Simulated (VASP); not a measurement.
# Band-edge properties of Ta2PdSe6, part 2 of 2

Wanted: where the band edges of Ta2PdSe6 lie, how heavy the carriers are and how strain moves the gap. The start is a computed cell from the Materials Project.

VASP 6.6.1, plane waves and PAW; the level of theory is named at each step.

So far: Set-up; Relaxation of the atoms.

## (3) Bands on a dense mesh

Level of this step: LDA; plane waves and PAW (Ta_pv, Pd, Se) (VASP).

A dense even mesh and a path are solved together, since either alone can miss a band edge.

The input, INCAR:

```
SYSTEM = Ta2PdSe6
PREC = Accurate
ENCUT = 400
EDIFF = 1E-06
NELM = 100
ISMEAR = 0
SIGMA = 0.02
LREAL = .FALSE.
ALGO = Normal
GGA = CA
NBANDS = 56
LORBIT = 11
LWAVE = .FALSE.
LCHARG = .FALSE.
KPAR = 8
ISIF = 2
```

The input, POSCAR:

```
Ta2PdSe6
1.0
    6.5689680000     -1.6998340000      0.0000000000
    6.5689680000      1.6998340000      0.0000000000
   -5.0943160000      0.0000000000      9.4678490000
Ta Pd Se
2 1 6
Direct
    0.6773901196      0.6773901196      0.2895620283
    0.3226098804      0.3226098804      0.7104379717
    0.0000000000      0.0000000000      0.0000000000
    0.2112206589      0.2112206589      0.1307840231
    0.7887793411      0.7887793411      0.8692159769
    0.6676103896      0.6676103896      0.5381138066
    0.0111043825      0.0111043825      0.2343583461
    0.9888956175      0.9888956175      0.7656416539
    0.3323896104      0.3323896104      0.4618861934
```

The input, KPOINTS:

```
Automatic mesh
0
Gamma
12 12 4
0 0 0
```

The input, KPOINTS_OPT:

```
Line mode
24
Line-mode
Reciprocal
  0.00000000   0.00000000   0.50000000 X
  0.00000000   0.00000000   0.00000000 GAMMA

  0.00000000   0.00000000   0.00000000 GAMMA
  0.00000000  -0.50000000   0.00000000 Y

  0.00000000  -0.50000000   0.50000000 L
  0.00000000   0.00000000   0.00000000 GAMMA

  0.00000000   0.00000000   0.00000000 GAMMA
  0.50000000   0.50000000  -0.50000000 Z

  0.50000000   0.50000000   0.00000000 N
  0.00000000   0.00000000   0.00000000 GAMMA

  0.00000000   0.00000000   0.00000000 GAMMA
  0.50000000   0.00000000  -0.50000000 M

  0.50000000   0.00000000   0.00000000 R
  0.00000000   0.00000000   0.00000000 GAMMA
```

PAW data sets: Ta_pv, Pd and Se (LDA family, release 64).

Started as:

```sh
mpirun -np 8 vasp_std
```

What it wrote:

```text
[banner, memory and clock lines left out]
running    8 mpi-ranks, on    1 nodes
 distrk:  each k-point on    1 cores,    8 groups
 distr:  one band on    1 cores,    1 groups

 POSCAR found type information on POSCAR TaPdSe
 POSCAR found :  3 types and       9 ions
 [... a notice as in an earlier step ...]

 LDA part: xc-table for (Slater(with rela. corr.)+CA(PZ))
 , standard interpolation
 POSCAR, INCAR and KPOINTS ok, starting setup
 FFT: planning ... GRIDC
 FFT: planning ... GRID_SOFT
 FFT: planning ... GRID
 WAVECAR not read
 entering main loop
       N       E                     dE             d eps       ncg     rms          rms(c)
DAV:   1     0.404951841113E+03    0.40495E+03   -0.26865E+04 19536   0.882E+02
DAV:   2    -0.390901412544E+02   -0.44404E+03   -0.42095E+03 21720   0.238E+02
DAV:   3    -0.660431903708E+02   -0.26953E+02   -0.26517E+02 22456   0.564E+01
DAV:   4    -0.664500088106E+02   -0.40682E+00   -0.40621E+00 21960   0.742E+00
DAV:   5    -0.664563459049E+02   -0.63371E-02   -0.63366E-02 22824   0.917E-01    0.239E+01
DAV:   6    -0.638183812532E+02    0.26380E+01   -0.84955E+00 20656   0.155E+01    0.112E+01
DAV:   7    -0.633739947429E+02    0.44439E+00   -0.24726E+00 19624   0.909E+00    0.637E+00
DAV:   8    -0.631917707350E+02    0.18222E+00   -0.39544E-01 21272   0.389E+00    0.977E-01
DAV:   9    -0.631881602606E+02    0.36105E-02   -0.52237E-02 21256   0.116E+00    0.482E-01
DAV:  10    -0.631854742423E+02    0.26860E-02   -0.86556E-03 21184   0.644E-01    0.263E-01
DAV:  11    -0.631851939686E+02    0.28027E-03   -0.34982E-03 21312   0.306E-01    0.813E-02
DAV:  12    -0.631851491983E+02    0.44770E-04   -0.48247E-04 20920   0.946E-02    0.594E-02
DAV:  13    -0.631851552669E+02   -0.60685E-05   -0.35093E-05 22400   0.291E-02    0.222E-02
DAV:  14    -0.631851524720E+02    0.27949E-05   -0.10497E-05 21352   0.190E-02    0.655E-03
DAV:  15    -0.631851526217E+02   -0.14978E-06   -0.14935E-06 13104   0.465E-03
   1 F= -.63185153E+02 E0= -.63184902E+02  d E =-.501940E-03
 Start KPOINTS_OPT (optional k-point list driver)
k-point batch [1-164\168]
       N       E                     dE             ncg
DAV:   1     0.367376383971E+04   -0.11896E+06    19664
DAV:   2    -0.690849141676E+05   -0.72759E+05    21952
DAV:   3    -0.734361531828E+05   -0.43512E+04    22392
DAV:   4    -0.735058092731E+05   -0.69656E+02    21352
DAV:   5    -0.735072308012E+05   -0.14215E+01    24624
DAV:   6    -0.735072690208E+05   -0.38220E-01    22528
DAV:   7    -0.735072709275E+05   -0.19067E-02    24472
DAV:   8    -0.735072709698E+05   -0.42348E-04    17440
DAV:   9    -0.735072709721E+05   -0.22626E-05    13352
DAV:  10    -0.735072709726E+05   -0.50972E-06    13112
k-point batch [165-168\168]
       N       E                     dE             ncg
DAV:   1     0.120233827804E+06   -0.25974E+03      464
DAV:   2     0.118409401336E+06   -0.18244E+04      528
DAV:   3     0.118303358890E+06   -0.10604E+03      552
DAV:   4     0.118301601632E+06   -0.17573E+01      504
DAV:   5     0.118301565213E+06   -0.36419E-01      584
DAV:   6     0.118301564095E+06   -0.11184E-02      552
DAV:   7     0.118301564042E+06   -0.52943E-04      608
DAV:   8     0.118301564041E+06   -0.11719E-05      424
DAV:   9     0.118301564041E+06   -0.42666E-07      328
```

It took 4.8 min on 8 MPI ranks of Intel Xeon 6975P-C (Granite Rapids), shared host; peak memory 13 GiB; 38 min of CPU time.

Parts of OUTCAR (step 3):

```text
The static configuration has the point symmetry C_2h.

 Found    164 irreducible k-points:

   k-points           NKPTS =    164   k-points in BZ     NKDIM =    164   number of bands    NBANDS=     56

   NELECT =      68.0000    total number of electrons

 E-fermi :   3.6682

 k-point     1 :       0.0000    0.0000    0.0000
  band No.  band energies     occupation
    ...
     30       2.3076      2.00000
     31       2.6039      2.00000
     32       3.0191      2.00000
     33       3.6559      1.61244
     34       3.6771      0.52791
     35       4.1036      0.00000
     36       5.0217      0.00000
     37       5.3601      0.00000
     38       5.5197      0.00000
     39       6.0840      0.00000
    ...

 k-point     2 :       0.0833    0.0000   -0.0000
  band No.  band energies     occupation
    ...
     30       2.3891      2.00000
     31       2.6526      2.00000
     32       3.0576      2.00000
     33       3.1739      2.00000
     34       3.5810      2.00000
     35       4.2594      0.00000
     36       5.0903      0.00000
     37       5.2666      0.00000
     38       5.7048      0.00000
     39       6.0842      0.00000
    ...

  Total       -2.2274807     -5.2608729     -5.7549687      0.0000000      0.0000000     -0.6562430
  in kB      -16.8787220    -39.8642329    -43.6082411      0.0000000      0.0000000     -4.9726772
  external PRESSURE =     -33.4503987 kB  Pullay stress =       0.0000000 kB

 POSITION                                       TOTAL-FORCE (eV/Angst)
 -----------------------------------------------------------------------------------
      7.42439      0.00000      2.74153        -0.005486      0.000000      0.030317
      0.61923      0.00000      6.72632         0.005486      0.000000     -0.030317
      0.00000      0.00000      0.00000         0.000000      0.000000      0.000000
      2.10875      0.00000      1.23824         0.028054      0.000000     -0.011959
      5.93487      0.00000      8.22961        -0.028054      0.000000      0.011959
      6.02970      0.00000      5.09478         0.003496      0.000000      0.023356
     -1.04801      0.00000      2.21887         0.001074      0.000000      0.007175
      9.09163      0.00000      7.24898        -0.001074      0.000000     -0.007175
      2.01392      0.00000      4.37307        -0.003496      0.000000     -0.023356
 -----------------------------------------------------------------------------------
    total drift:                               -0.000000      0.000000      0.000000

  FREE ENERGIE OF THE ION-ELECTRON SYSTEM (eV)
  ---------------------------------------------------
  free  energy   TOTEN  =       -63.1851526217 eV

  energy  without entropy=      -63.1846506813  energy(sigma->0) =      -63.18490165

 total charge
# of ion       s       p       d       tot
------------------------------------------
    1        0.301   6.172   2.312   8.785
    2        0.301   6.172   2.312   8.785
    3        0.469   0.546   8.524   9.538
    4        1.478   2.336   0.053   3.867
    5        1.478   2.336   0.053   3.867
    6        1.477   2.332   0.048   3.858
    7        1.480   2.317   0.053   3.850
    8        1.480   2.317   0.053   3.850
    9        1.477   2.332   0.048   3.858
--------------------------------------------------
tot          9.943  26.859  13.457  50.258

[... 5 parts as in an earlier step ...]

[... 7 further parts left out ...]
```

This step gave:

| Item | Value |
| --- | --- |
| SCF cycles | 15 |
| bands | 56 |
| irreducible k-points | 164 |
| free energy (TOTEN) | -63.1852 eV |
| energy at zero smearing | -63.1849 eV |
| Fermi energy | 3.668 eV |
| pressure | -3.345 GPa |

The electronic bands at the labelled points (eV, zero at the Fermi level; # counts the bands kept):

```tsv
point	#19	#20	#21	#22	#23	#24	#25	#26
X	-0.82	-0.68	-0.68	0.41	0.41	0.72	1.09	2.10
Γ	-1.06	-0.65	-0.01	0.01	0.44	1.35	1.69	1.85
Y	-1.25	-1.21	-0.93	-0.66	-0.04	1.22	1.67	2.72
jump to L	-1.27	-1.21	-0.84	-0.63	0.02	1.24	1.70	2.76
Γ	-1.06	-0.65	-0.01	0.01	0.44	1.35	1.69	1.85
Z	-1.31	-1.11	-0.05	0.09	0.38	0.67	1.80	1.85
jump to N	-1.16	-0.85	-0.65	0.38	0.40	0.64	1.17	1.88
Γ	-1.06	-0.65	-0.01	0.01	0.44	1.35	1.69	1.85
M	-1.27	-1.21	-0.84	-0.63	0.02	1.24	1.70	2.76
jump to R	-1.25	-1.21	-0.93	-0.66	-0.04	1.22	1.67	2.72
Γ	-1.06	-0.65	-0.01	0.01	0.44	1.35	1.69	1.85
```

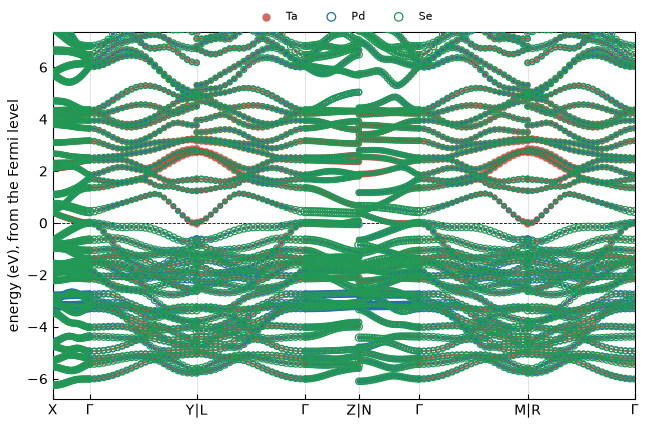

Electronic bands along the path; dots are coloured as in the legend, and their area grows with the weight.

Of the bands kept, 2 cross the Fermi level on this path.

## (4) Bands with spin-orbit coupling

This step: LDA, spin-orbit coupling; plane waves and PAW (Ta_pv, Pd, Se) (VASP 6.6.1).

Spin-orbit coupling can split and shift the band edges, more so for heavy elements, so the bands are solved again with spinors.

Edit INCAR of step 3 so:

```diff
@@ -10,3 +10,9 @@
 GGA = CA
-NBANDS = 56
+LNONCOLLINEAR = .TRUE.
+MAGMOM = 0 0 0 0 0 0 0 0 0 0 0 0 0 0 0 0 0 0 0 0 0 0 0 0 0 0 0
+NBANDS = 86
+GGA_COMPAT = .FALSE.
+LASPH = .TRUE.
+LSORBIT = .TRUE.
+LMAXMIX = 4
 LORBIT = 11
```

POSCAR is that of step 3.

The input, KPOINTS:

```
Automatic mesh
0
Gamma
8 8 4
0 0 0
```

Edit KPOINTS_OPT of step 3 so:

```diff
@@ -1,3 +1,3 @@
 Line mode
-24
+16
 Line-mode
```

Started as:

```sh
mpirun -np 8 vasp_ncl
```

What it wrote:

```text
[... set-up lines as in an earlier step ...]
 entering main loop
       N       E                     dE             d eps       ncg     rms          rms(c)
DAV:   1     0.440784410517E+03    0.44078E+03   -0.27810E+04 14744   0.116E+03
DAV:   2    -0.307600043141E+02   -0.47154E+03   -0.45475E+03 15916   0.288E+02
DAV:   3    -0.668558162377E+02   -0.36096E+02   -0.35289E+02 15840   0.744E+01
DAV:   4    -0.679863616585E+02   -0.11305E+01   -0.11194E+01 16816   0.130E+01
DAV:   5    -0.680173592893E+02   -0.30998E-01   -0.30929E-01 16808   0.203E+00    0.241E+01
DAV:   6    -0.654358793211E+02    0.25815E+01   -0.15779E+01 17440   0.205E+01    0.117E+01
DAV:   7    -0.649456340932E+02    0.49025E+00   -0.45173E+00 15910   0.118E+01    0.637E+00
DAV:   8    -0.647902079658E+02    0.15543E+00   -0.54194E-01 15632   0.486E+00    0.130E+00
DAV:   9    -0.647775447534E+02    0.12663E-01   -0.10297E-01 17302   0.149E+00    0.509E-01
DAV:  10    -0.647757613399E+02    0.17834E-02   -0.11186E-02 15688   0.794E-01    0.287E-01
DAV:  11    -0.647753379683E+02    0.42337E-03   -0.49529E-03 15528   0.410E-01    0.113E-01
DAV:  12    -0.647753326466E+02    0.53218E-05   -0.48604E-04 15792   0.115E-01    0.692E-02
DAV:  13    -0.647753265920E+02    0.60546E-05   -0.81620E-05 16120   0.349E-02    0.405E-02
DAV:  14    -0.647753305668E+02   -0.39748E-05   -0.15323E-05 16624   0.207E-02    0.130E-02
DAV:  15    -0.647753295166E+02    0.10502E-05   -0.80191E-06 15792   0.169E-02    0.599E-03
DAV:  16    -0.647753296745E+02   -0.15793E-06   -0.15747E-06 11048   0.530E-03
   1 F= -.64775330E+02 E0= -.64775002E+02  d E =-.655431E-03  mag=    -0.0000    -0.0000     0.0000
 Start KPOINTS_OPT (optional k-point list driver)
k-point batch [1-78\112]
       N       E                     dE             ncg
DAV:   1     0.542763383612E+04   -0.35538E+05    14760
DAV:   2    -0.319535187681E+05   -0.37381E+05    16030
DAV:   3    -0.348565466299E+05   -0.29030E+04    16008
DAV:   4    -0.349636675613E+05   -0.10712E+03    17144
DAV:   5    -0.349667563163E+05   -0.30888E+01    17464
DAV:   6    -0.349668521616E+05   -0.95845E-01    17800
DAV:   7    -0.349668555117E+05   -0.33501E-02    18512
DAV:   8    -0.349668555958E+05   -0.84127E-04    15928
DAV:   9    -0.349668555996E+05   -0.37962E-05    11104
DAV:  10    -0.349668556001E+05   -0.41385E-06    10576
k-point batch [79-112\112]
       N       E                     dE             ncg
DAV:   1     0.219404851879E+05   -0.29564E+05     6432
DAV:   2     0.614089787028E+04   -0.15800E+05     6914
DAV:   3     0.495810509451E+04   -0.11828E+04     6904
DAV:   4     0.491704612532E+04   -0.41059E+02     7560
DAV:   5     0.491598267085E+04   -0.10635E+01     7424
DAV:   6     0.491594299300E+04   -0.39678E-01     7888
DAV:   7     0.491594180948E+04   -0.11835E-02     7952
DAV:   8     0.491594177856E+04   -0.30913E-04     6848
DAV:   9     0.491594177715E+04   -0.14162E-05     4936
DAV:  10     0.491594177699E+04   -0.15718E-06     4528
```

Wall time 13 min (8 MPI ranks); peak memory 20 GiB.

OUTCAR, selected parts (step 4):

```text
The static configuration has the point symmetry C_2h.

 Found     78 irreducible k-points:

   k-points           NKPTS =     78   k-points in BZ     NKDIM =     78   number of bands    NBANDS=     86

   NELECT =      68.0000    total number of electrons

 E-fermi :   3.6904

 k-point     1 :       0.0000    0.0000    0.0000
  band No.  band energies     occupation
    ...
     62       2.6089      1.00000
     63       3.0119      1.00000
     64       3.0119      1.00000
     65       3.6310      0.99999
     66       3.6310      0.99999
     67       3.7298      0.00262
     68       3.7298      0.00262
     69       4.1078      0.00000
     70       4.1078      0.00000
     71       5.0397      0.00000
    ...

 k-point     2 :       0.1250    0.0000   -0.0000
  band No.  band energies     occupation
    ...
     64       2.7343      1.00000
     65       3.1056      1.00000
     66       3.1056      1.00000
     67       3.5438      1.00000
     68       3.5438      1.00000
     69       4.3636      0.00000
     70       4.3636      0.00000
     71       5.1396      0.00000
     72       5.1396      0.00000
     73       5.2438      0.00000
    ...

  Total       -2.2263182     -5.3932698     -5.9092589      0.0000000      0.0000000     -0.5974674
  in kB      -16.8699130    -40.8674704    -44.7773743      0.0000000      0.0000000     -4.5273054
  external PRESSURE =     -34.1715859 kB  Pullay stress =       0.0000000 kB

 POSITION                                       TOTAL-FORCE (eV/Angst)
 -----------------------------------------------------------------------------------
      7.42439      0.00000      2.74153        -0.002759      0.000000      0.006851
      0.61923      0.00000      6.72632         0.002759      0.000000     -0.006851
      0.00000      0.00000      0.00000         0.000000      0.000000      0.000000
      2.10875      0.00000      1.23824         0.011066      0.000000     -0.014917
      5.93487      0.00000      8.22961        -0.011066      0.000000      0.014917
      6.02970      0.00000      5.09478        -0.009846      0.000000      0.004943
     -1.04801      0.00000      2.21887        -0.010420      0.000000     -0.009098
      9.09163      0.00000      7.24898         0.010420      0.000000      0.009098
      2.01392      0.00000      4.37307         0.009846      0.000000     -0.004943
 -----------------------------------------------------------------------------------
    total drift:                               -0.000000     -0.000000      0.000000

  FREE ENERGIE OF THE ION-ELECTRON SYSTEM (eV)
  ---------------------------------------------------
  free  energy   TOTEN  =       -64.7753296745 eV

  energy  without entropy=      -64.7746742440  energy(sigma->0) =      -64.77500196

 Spin-Orbit-Coupling matrix elements
 Ion:    1  E_soc:     -1.3930067
 Ion:    2  E_soc:     -1.3930067
 Ion:    3  E_soc:     -0.0667563
 Ion:    4  E_soc:     -0.0478765
 Ion:    5  E_soc:     -0.0478765
 Ion:    6  E_soc:     -0.0469394
 Ion:    7  E_soc:     -0.0482918
 Ion:    8  E_soc:     -0.0482918
 Ion:    9  E_soc:     -0.0469394

 total charge
# of ion       s       p       d       tot
------------------------------------------
    1        0.299   6.172   2.327   8.798
    2        0.299   6.172   2.327   8.798
    3        0.469   0.549   8.520   9.538
    4        1.478   2.333   0.054   3.865
    5        1.478   2.333   0.054   3.865
    6        1.478   2.330   0.048   3.856
    7        1.481   2.314   0.053   3.847
    8        1.481   2.314   0.053   3.847
    9        1.478   2.330   0.048   3.856
--------------------------------------------------
tot          9.940  26.847  13.482  50.269

 magnetization (x)
# of ion       s       p       d       tot
------------------------------------------
    1        0.000   0.000   0.000   0.000
    2        0.000   0.000   0.000   0.000
    3        0.000   0.000   0.000   0.000
    4        0.000   0.000   0.000   0.000
    5        0.000   0.000   0.000   0.000
    6        0.000   0.000   0.000   0.000
    7        0.000   0.000   0.000   0.000
    8        0.000   0.000   0.000   0.000
    9        0.000   0.000   0.000   0.000
--------------------------------------------------
tot          0.000   0.000   0.000   0.000

 magnetization (y)
# of ion       s       p       d       tot
------------------------------------------
    1       -0.000   0.000   0.000   0.000
    2       -0.000   0.000   0.000   0.000
    3        0.000  -0.000  -0.000  -0.000
    4       -0.000  -0.000   0.000  -0.000
    5       -0.000  -0.000   0.000  -0.000
    6       -0.000  -0.000   0.000  -0.000
    7       -0.000   0.000   0.000   0.000
    8       -0.000   0.000   0.000   0.000
    9       -0.000  -0.000   0.000  -0.000
--------------------------------------------------
tot          0.000  -0.000   0.000   0.000

 magnetization (z)
# of ion       s       p       d       tot
------------------------------------------
    1        0.000   0.000   0.000   0.000
    2        0.000   0.000   0.000   0.000
    3        0.000   0.000   0.000   0.000
    4        0.000   0.000   0.000   0.000
    5        0.000   0.000   0.000   0.000
    6        0.000   0.000   0.000   0.000
    7        0.000   0.000   0.000   0.000
    8        0.000   0.000   0.000   0.000
    9        0.000   0.000   0.000   0.000
--------------------------------------------------
tot          0.000   0.000   0.000   0.000

[... 7 parts as in an earlier step ...]

[... 5 further parts left out ...]
```

LASPH is switched on together with spin-orbit coupling, so the change from the scalar run holds both.

This step gave:

```
SCF cycles              : 16
bands                   : 86
irreducible k-points    : 78
free energy (TOTEN)     : -64.7753 eV
energy at zero smearing : -64.7750 eV
Fermi energy            : 3.690 eV
pressure                : -3.417 GPa
```

The spin moment in the PAW sphere vanishes on all atoms.

On-site spin-orbit energy by atom:

```tsv
atom	on-site spin-orbit energy (eV)
Ta1	-1.39
Ta2	-1.39
Pd3	-0.07
Se4	-0.05
Se5	-0.05
Se6	-0.05
Se7	-0.05
Se8	-0.05
Se9	-0.05
```

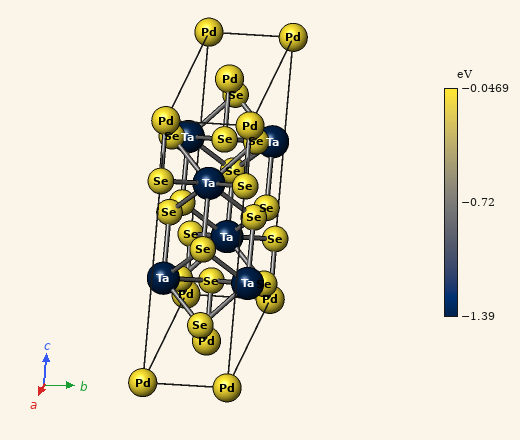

Atoms coloured by on-site spin-orbit energy. Bonds to atoms that aren't drawn are left out. Some periodic images of atoms are drawn too.

Electronic bands along the path, in eV, zero at the Fermi level; # counts the bands kept:

```tsv
point	#41	#42	#43	#44	#45	#46	#47	#48
X	-0.64	-0.64	0.38	0.38	0.40	0.40	0.70	0.70
Γ	-0.06	-0.06	0.04	0.04	0.42	0.42	1.35	1.35
Y	-0.92	-0.92	-0.64	-0.64	-0.04	-0.04	1.20	1.20
jump to L	-0.84	-0.84	-0.62	-0.62	0.02	0.02	1.22	1.22
Γ	-0.06	-0.06	0.04	0.04	0.42	0.42	1.35	1.35
Z	-0.09	-0.09	0.11	0.11	0.35	0.35	0.68	0.68
jump to N	-0.65	-0.65	0.35	0.35	0.36	0.36	0.64	0.64
Γ	-0.06	-0.06	0.04	0.04	0.42	0.42	1.35	1.35
M	-0.84	-0.84	-0.62	-0.62	0.02	0.02	1.22	1.22
jump to R	-0.92	-0.92	-0.64	-0.64	-0.04	-0.04	1.20	1.20
Γ	-0.06	-0.06	0.04	0.04	0.42	0.42	1.35	1.35
```

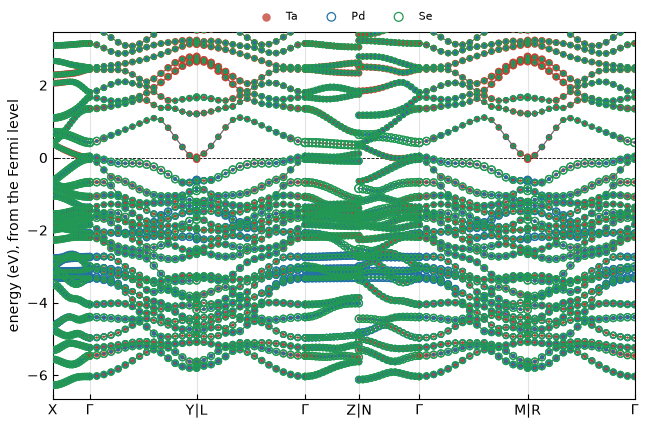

Electronic bands along the path; dots are coloured as in the legend, and their area grows with the weight.

## (5) Results

| Item | Value |
| --- | --- |
| gap, LDA | none |
| gap with spin-orbit coupling | none |

**Reading.** At this level the bands overlap or touch. Masses were not obtained, since there is no gap at this level. The strain response was not obtained, since there is no gap at this level.

[Lines on the potential files, build, host, timing and source positions are cut from VASP's logs without a mark.]

[Logs are printed without paths, hosts, clocks, repeated set-up lines and the standing remarks that a program may print on its own settings, such as how far it seeks lower states.]

[Hosts, paths, dates, database ids (printed as entryN), source tags and the programs' standing remarks are cut or masked in the printed files.]

[In band tables of VASP the shares of atoms and orbitals are scaled to a sum of 1 inside the atoms' spheres.]
